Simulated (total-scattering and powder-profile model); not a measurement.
# RbBi₂ on a powder diffractometer, simulated

RbBi₂ in the cubic space group Fd3̄m; a = 9.603 Å (computed by DFT). The scan is simulated, not measured: kinematic lines for Cu Kα₁ radiation, an instrument's peak width, crystallites of 25 nm and a microstrain of 0.1 %, a background and counting noise; each point is the mean of nine steps.

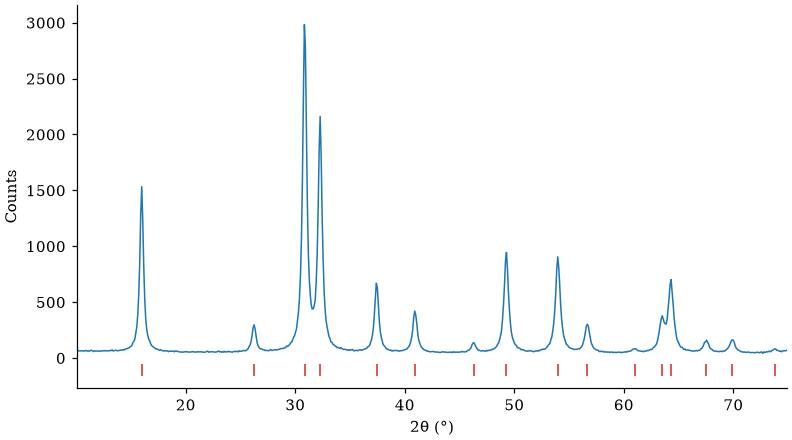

The ticks mark the lines that reach 0.4 % of the strongest; all 14 that reach 3 % of the strongest form maxima of their own. The highest peak, at 30.86°, is (311) with d = 2.895 Å.
